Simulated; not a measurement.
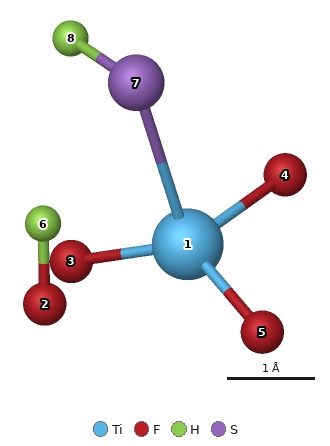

Fig. 1: The input geometry (ball-and-stick view, seen at a tilt; atoms are numbered from 1 in the order of the input). Sticks mark near contacts.

**Geometry relaxation of TiH₂SF₄**

The run: geometry relaxation of TiH₂SF₄. Method and program: RKS PBE0-D4/def2-SVP.

The input holds or restrains some coordinates. Forces given for the steps count only the free coordinates. Figures and captions count atoms from 1; the log counts them from 0 in places.

Input
```yaml
crystal:
  periodic: [false, false, false]
  atoms:
    - {symbol: Ti, position_ang: [-0.848900, 0.109100, -0.192500]}
    - {symbol: F, position_ang: [0.970800, -0.749300, -1.365500]}
    - {symbol: F, position_ang: [-0.915000, -1.545600, 0.165500]}
    - {symbol: F, position_ang: [-1.945700, 0.815300, 0.887700]}
    - {symbol: F, position_ang: [-0.898900, 1.013700, -1.617100]}
    - {symbol: H, position_ang: [1.563800, -0.315700, -0.690400]}
    - {symbol: S, position_ang: [1.107500, 0.809800, 0.933200]}
    - {symbol: H, position_ang: [0.966400, -0.137300, 1.879200]}
basis:
  gaussian: {orbitals: def2-SVP}
hamiltonian: {xc: pbe0, dispersion: d4}
relax: {f_tol: 0.04, max_steps: 150, escape_saddle: false, constraints: [{distance: [0, 6]}, {distance: [1, 5]}, {distance: [0, 1]}, {distance: [5, 6]}]}
```

Machine: 8 threads of Intel Xeon @ 2.60GHz, 23 GiB of memory available, shared host.

Launch command:
```bash
dft run in.yaml --threads 8 --pin off --events-out ev --progress --plain --max-ram 19148MiB
```

Log
```
Functional definition: PBE0
  name "PBE0"
  cite "Adamo & Barone, J. Chem. Phys. 110, 6158 (1999) doi:10.1063/1.478522"
  cite "Perdew, Burke & Ernzerhof, Phys. Rev. Lett. 77, 3865 (1996) doi:10.1103/PhysRevLett.77.3865"
  parent pbe
  parameter a = 0.25
  parameter kappa = 0.804
  parameter beta = 0.06672455060314922
  exchange = (1 - a)*pbe_x(kappa = kappa, mu = beta*pi^2/3) + a*exact_x
  correlation = pbe_c(beta = beta)
1235 factors; integrals over basis functions are off by at most 2.5e-4 eV
mean field evaluation 1: about -44815.0509 eV, gradient 6.7e1 eV
mean field evaluation 2: about -44674.8487 eV, gradient 3.3e2 eV
mean field evaluation 4: about -44822.3108 eV, gradient 1.6e1 eV
mean field evaluation 8: about -44822.9208 eV, gradient 4.2e-1 eV
mean field evaluation 16: about -44822.9211 eV, gradient 1.3e-4 eV
mean field -44822.92112488 eV, -1647.2119692720 hartree, gradient 7.7e-5 eV, S^2 0.000000; 0 other end points of the search recorded, 0 dependent functions left out
the calculation of the forces begins
reference -44822.92120469 eV, -1647.2119722050 hartree; 38, 38 occupied and 77, 77 virtual orbitals, 1235 factors
relax step   1: F+E_penalty+E_count = -44823.08689711 eV  Δ(F+E_penalty+E_count) = +0.000e0 eV  max|allowed force component| = 1.607e0 eV/Å  Δτ_max = 0.0000 Å  (31 SCF iters, accepted)
  distance Ti 0 - S 6 held at 2.363405 Å   reaction = +1.0588e0 eV/Å
  distance F 1 - H 5 held at 0.997706 Å   reaction = +1.2452e0 eV/Å
  distance Ti 0 - F 1 held at 2.328967 Å   reaction = +1.0176e-1 eV/Å
  distance H 5 - S 6 held at 2.027569 Å   reaction = -2.9802e-1 eV/Å
these checks for a lower state are left out or cut short: starts, cluster_reference, orbital_swaps, neighbouring_geometries, increment
1235 factors; integrals over basis functions are off by at most 2.7e-4 eV
mean field -44823.14860082 eV, -1647.2203288587 hartree, gradient 2.2e-5 eV, S^2 0.000000; 0 other end points of the search recorded, 0 dependent functions left out
the calculation of the forces begins
reference -44823.14868146 eV, -1647.2203318224 hartree; 38, 38 occupied and 77, 77 virtual orbitals, 1235 factors
relax step   2: F+E_penalty+E_count = -44823.31055080 eV  Δ(F+E_penalty+E_count) = -2.237e-1 eV  max|allowed force component| = 3.825e-1 eV/Å  Δτ_max = 0.1719 Å  (39 SCF iters, accepted)
  distance Ti 0 - S 6 held at 2.363405 Å   reaction = -5.6619e-2 eV/Å
  distance F 1 - H 5 held at 0.997706 Å   reaction = +1.3446e0 eV/Å
  distance Ti 0 - F 1 held at 2.328967 Å   reaction = -8.5534e-2 eV/Å
  distance H 5 - S 6 held at 2.027569 Å   reaction = +4.8949e-2 eV/Å
these checks for a lower state are left out or cut short: starts, cluster_reference, orbital_swaps, neighbouring_geometries, increment
1235 factors; integrals over basis functions are off by at most 2.1e-4 eV
mean field evaluation 32: about -44823.1903 eV, gradient 2.0e-3 eV
mean field -44823.19027141 eV, -1647.2218602248 hartree, gradient 9.6e-6 eV, S^2 0.000000; 0 other end points of the search recorded, 0 dependent functions left out
the calculation of the forces begins
reference -44823.19035155 eV, -1647.2218631697 hartree; 38, 38 occupied and 77, 77 virtual orbitals, 1235 factors
relax step   3: F+E_penalty+E_count = -44823.35176954 eV  Δ(F+E_penalty+E_count) = -4.122e-2 eV  max|allowed force component| = 3.207e-1 eV/Å  Δτ_max = 0.1923 Å  (35 SCF iters, accepted)
  distance Ti 0 - S 6 held at 2.363405 Å   reaction = -4.6894e-2 eV/Å
  distance F 1 - H 5 held at 0.997706 Å   reaction = +1.3184e0 eV/Å
  distance Ti 0 - F 1 held at 2.328967 Å   reaction = -2.6011e-2 eV/Å
  distance H 5 - S 6 held at 2.027569 Å   reaction = -1.6545e-1 eV/Å
these checks for a lower state are left out or cut short: starts, cluster_reference, orbital_swaps, neighbouring_geometries, increment
1235 factors; integrals over basis functions are off by at most 2.4e-4 eV
mean field -44823.21844151 eV, -1647.2228954568 hartree, gradient 9.0e-6 eV, S^2 0.000000; 0 other end points of the search recorded, 0 dependent functions left out
the calculation of the forces begins
reference -44823.21852164 eV, -1647.2228984014 hartree; 38, 38 occupied and 77, 77 virtual orbitals, 1235 factors
relax step   4: F+E_penalty+E_count = -44823.37990171 eV  Δ(F+E_penalty+E_count) = -2.813e-2 eV  max|allowed force component| = 2.065e-1 eV/Å  Δτ_max = 0.1201 Å  (42 SCF iters, accepted)
  distance Ti 0 - S 6 held at 2.363405 Å   reaction = -2.2020e-1 eV/Å
  distance F 1 - H 5 held at 0.997706 Å   reaction = +1.3416e0 eV/Å
  distance Ti 0 - F 1 held at 2.328967 Å   reaction = +1.0680e-1 eV/Å
  distance H 5 - S 6 held at 2.027569 Å   reaction = -1.6310e-2 eV/Å
these checks for a lower state are left out or cut short: starts, cluster_reference, orbital_swaps, neighbouring_geometries, increment
1235 factors; integrals over basis functions are off by at most 2.4e-4 eV
mean field -44823.22370502 eV, -1647.2230888873 hartree, gradient 1.9e-5 eV, S^2 0.000000; 0 other end points of the search recorded, 0 dependent functions left out
the calculation of the forces begins
reference -44823.22378521 eV, -1647.2230918342 hartree; 38, 38 occupied and 77, 77 virtual orbitals, 1235 factors
relax step   5: F+E_penalty+E_count = -44823.38524685 eV  Δ(F+E_penalty+E_count) = -5.345e-3 eV  max|allowed force component| = 1.045e-1 eV/Å  Δτ_max = 0.0501 Å  (35 SCF iters, accepted)
  distance Ti 0 - S 6 held at 2.363405 Å   reaction = -1.4438e-1 eV/Å
  distance F 1 - H 5 held at 0.997706 Å   reaction = +1.2959e0 eV/Å
  distance Ti 0 - F 1 held at 2.328967 Å   reaction = +2.9106e-2 eV/Å
  distance H 5 - S 6 held at 2.027569 Å   reaction = -3.2806e-2 eV/Å
these checks for a lower state are left out or cut short: starts, cluster_reference, orbital_swaps, neighbouring_geometries, increment
1235 factors; integrals over basis functions are off by at most 2.4e-4 eV
mean field -44823.22491220 eV, -1647.2231332502 hartree, gradient 9.1e-6 eV, S^2 0.000000; 0 other end points of the search recorded, 0 dependent functions left out
the calculation of the forces begins
reference -44823.22499238 eV, -1647.2231361969 hartree; 38, 38 occupied and 77, 77 virtual orbitals, 1235 factors
relax step   6: F+E_penalty+E_count = -44823.38649697 eV  Δ(F+E_penalty+E_count) = -1.250e-3 eV  max|allowed force component| = 1.699e-2 eV/Å  Δτ_max = 0.0156 Å  (35 SCF iters, accepted)
  distance Ti 0 - S 6 held at 2.363405 Å   reaction = -1.4645e-1 eV/Å
  distance F 1 - H 5 held at 0.997706 Å   reaction = +1.3037e0 eV/Å
  distance Ti 0 - F 1 held at 2.328967 Å   reaction = +4.5548e-2 eV/Å
  distance H 5 - S 6 held at 2.027569 Å   reaction = -3.1953e-2 eV/Å
1235 factors; integrals over basis functions are off by at most 2.4e-4 eV
mean field evaluation 64: about -44823.1694 eV, gradient 1.5e0 eV
```

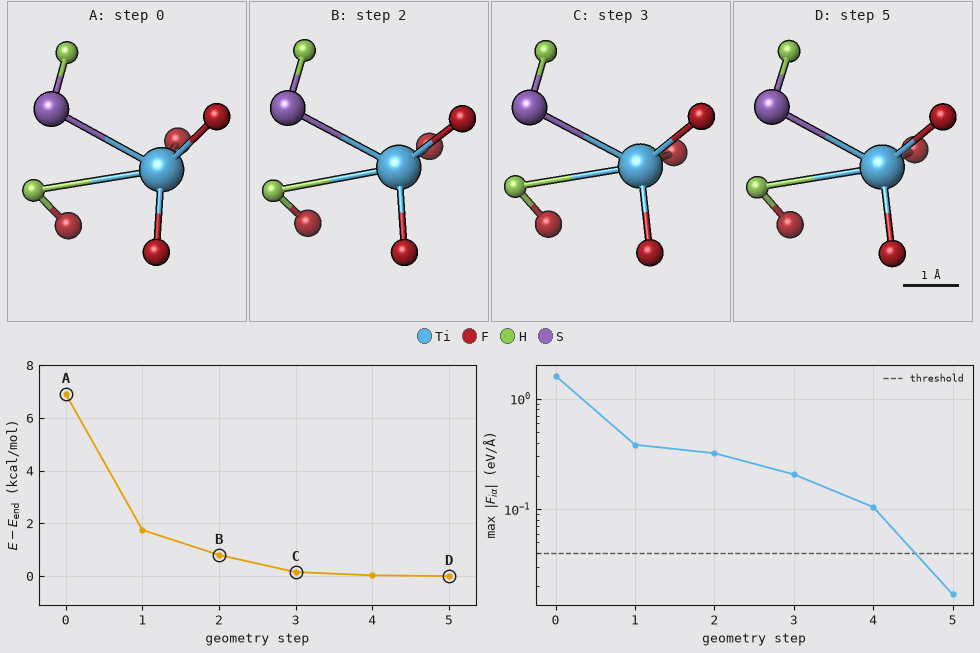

Fig. 2: Frames of the restrained relaxation (ball-and-stick view, seen at a tilt) above the curves, on which the letters mark them (the first geometry is step 0 here and step 1 in the log).

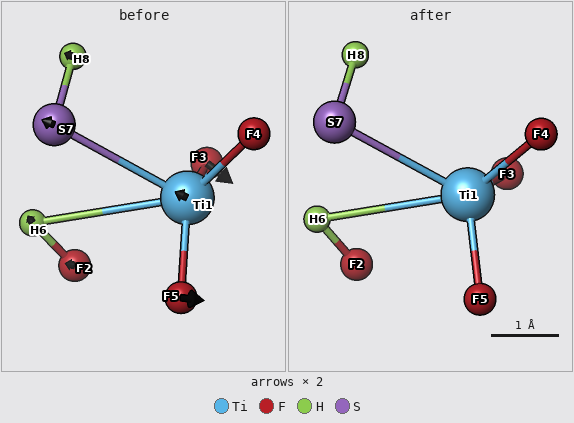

Fig. 3: Before (left) and after (right) the restrained relaxation, at one scale (ball-and-stick view, seen at a tilt). The black arrows give the displacements, magnified 2 times. After 5 geometry steps the energy has fallen by 6.91 kcal/mol. The largest force component goes from 1.6 to 0.017 eV/Å. F3 moves most after the best rigid fit: 0.25 Å. Largest moves by element: F 0.25 Å, S 0.11 Å, Ti 0.11 Å, H 0.07 Å. Among the contacts that change: Ti1–H6 2.500 → 2.447 Å, Ti1–F3 1.694 → 1.725 Å, Ti1–F4 1.694 → 1.721 Å, S7–H8 1.346 → 1.356 Å. Among the angles that change: F3–Ti1–F5 134.5° → 118.8°, F3–Ti1–S7 102.8° → 115.4°, F5–Ti1–S7 105.5° → 115.3°. (Atoms are counted from 1 in the order of the input.)

```
mean field -44823.22491220 eV, -1647.2231332502 hartree, gradient 9.1e-6 eV, S^2 0.000000; 1 other end points of the search recorded, 0 dependent functions left out
the calculation of the forces begins
reference -44823.22499238 eV, -1647.2231361969 hartree; 38, 38 occupied and 77, 77 virtual orbitals, 1235 factors
Total energy: -44823.38657715 eV, -1647.2290743276 hartree
Atom 0 at    -0.750621     0.131910    -0.144314 Å, force    -0.086711    -0.058158    -0.088419 eV/Å
Atom 1 at     1.045376    -0.731928    -1.349414 Å, force     0.691902     0.564962     0.955930 eV/Å
Atom 2 at    -1.119495    -1.545636     0.015957 Å, force     0.003256    -0.001343     0.000878 eV/Å
Atom 3 at    -1.948857     0.816728     0.884141 Å, force     0.005141    -0.002453    -0.005157 eV/Å
Atom 4 at    -1.070978     0.911334    -1.645426 Å, force    -0.004758     0.000612    -0.004543 eV/Å
Atom 5 at     1.604506    -0.315266    -0.635843 Å, force    -0.724605    -0.563799    -0.957748 eV/Å
Atom 6 at     1.203670     0.852725     0.972312 Å, force     0.117011     0.046080     0.106846 eV/Å
Atom 7 at     1.036400    -0.119867     1.902687 Å, force    -0.001237     0.014099    -0.007787 eV/Å
Dipole moment:     0.317426    -0.087804     0.236564 e Å
```

Trajectory as extended XYZ (Å, eV, eV/Å), 6 frames, from step=1 to step=6
```
8
Properties=species:S:1:pos:R:3:forces:R:3 step=1 energy=-44823.08690
Ti   -0.8489    0.1091   -0.1925    2.0134   0.4246   1.1194
F     0.9708   -0.7493   -1.3655    1.0042   0.4890   0.6269
F    -0.9150   -1.5456    0.1655   -0.6053  -1.6073   0.0591
F    -1.9457    0.8153    0.8877   -1.0744   0.3706   0.5029
F    -0.8989    1.0137   -1.6171   -0.5022   0.7272  -1.5584
H     1.5638   -0.3157   -0.6904   -0.9881  -0.6499  -0.8635
S     1.1075    0.8098    0.9332    0.1910   0.4129   0.0096
H     0.9664   -0.1373    1.8792   -0.0386  -0.1672   0.1040
8
Properties=species:S:1:pos:R:3:forces:R:3 step=2 energy=-44823.31055
Ti   -0.7383    0.1272   -0.1424   -0.4188  -0.0525   0.1558
F     1.0254   -0.7324   -1.3972    0.4649   0.3461   1.2876
F    -1.0629   -1.5712    0.0817    0.1495   0.3825  -0.2025
F    -2.0195    0.7462    0.8385    0.2862  -0.0073  -0.1082
F    -0.9688    1.0232   -1.5967   -0.1060  -0.1700  -0.0038
H     1.4982   -0.3998   -0.5841   -0.2669  -0.2796  -1.2633
S     1.2123    0.8994    0.9460   -0.1153  -0.2373  -0.0102
H     1.0536   -0.0927    1.8541    0.0063   0.0181   0.1446
8
Properties=species:S:1:pos:R:3:forces:R:3 step=3 energy=-44823.35177
Ti   -0.7620    0.1300   -0.1496   -0.0815  -0.3174   0.2536
F     1.0227   -0.7925   -1.3276    0.7649   0.8147   0.7249
F    -1.0920   -1.5623    0.0722   -0.0028   0.3207  -0.1764
F    -2.0099    0.7792    0.8480    0.1619   0.0083  -0.0429
F    -1.0117    0.9998   -1.6178   -0.0056  -0.1535  -0.0468
H     1.6015   -0.2819   -0.6955   -0.8209  -0.8784  -0.7922
S     1.2075    0.8337    0.9511   -0.0411   0.1917   0.2082
H     1.0439   -0.1060    1.9191    0.0250   0.0139  -0.1285
8
Properties=species:S:1:pos:R:3:forces:R:3 step=4 energy=-44823.37990
Ti   -0.7544    0.1273   -0.1260   -0.0714  -0.0469  -0.3636
F     1.0383   -0.7321   -1.3391    0.7602   0.5041   0.9766
F    -1.1386   -1.5518   -0.0380   -0.0038   0.0083   0.1140
F    -1.9572    0.8159    0.8928   -0.0192  -0.0218   0.0555
F    -1.0621    0.9022   -1.6309   -0.0151   0.0360   0.0447
H     1.6075   -0.3319   -0.6240   -0.7705  -0.5119  -1.0081
S     1.2090    0.8656    0.9629    0.1277   0.0859   0.0908
H     1.0575   -0.0951    1.9022   -0.0080  -0.0538   0.0902
8
Properties=species:S:1:pos:R:3:forces:R:3 step=5 energy=-44823.38525
Ti   -0.7505    0.1317   -0.1479   -0.1167  -0.1223   0.0210
F     1.0451   -0.7460   -1.3436    0.6687   0.6275   0.9451
F    -1.1289   -1.5440    0.0106    0.0153  -0.0006  -0.0118
F    -1.9493    0.8094    0.8853    0.0118   0.0123  -0.0309
F    -1.0634    0.9150   -1.6465   -0.0177   0.0338  -0.0560
H     1.5969   -0.3044   -0.6394   -0.6830  -0.6157  -0.9253
S     1.1990    0.8574    0.9739    0.1277   0.0029   0.1336
H     1.0512   -0.1190    1.9078   -0.0061   0.0619  -0.0757
8
Properties=species:S:1:pos:R:3:forces:R:3 step=6 energy=-44823.38650
Ti   -0.7506    0.1319   -0.1443   -0.0867  -0.0582  -0.0884
F     1.0454   -0.7319   -1.3494    0.6919   0.5650   0.9559
F    -1.1195   -1.5456    0.0160    0.0033  -0.0013   0.0009
F    -1.9489    0.8167    0.8841    0.0051  -0.0025  -0.0052
F    -1.0710    0.9113   -1.6454   -0.0048   0.0006  -0.0045
H     1.6045   -0.3153   -0.6358   -0.7246  -0.5638  -0.9577
S     1.2037    0.8527    0.9723    0.1170   0.0461   0.1068
H     1.0364   -0.1199    1.9027   -0.0012   0.0141  -0.0078
```

Summary

| quantity | value |
| --- | --- |
| outcome | converged under the restraints of the input |
| total energy | −44823.3866 eV |
| mean-field energy | −44823.2250 eV |
| dispersion energy | −0.1616 eV |
| SCF solution under orbital rotations | stable |
| largest force (length of the vector) at the end, held atoms and coordinates included | 1.327 eV/Å |
| dipole moment | 1.95 D |
| wall time | 9.5 s (CPU time 57 s) |
| peak memory | 0.34 GiB |
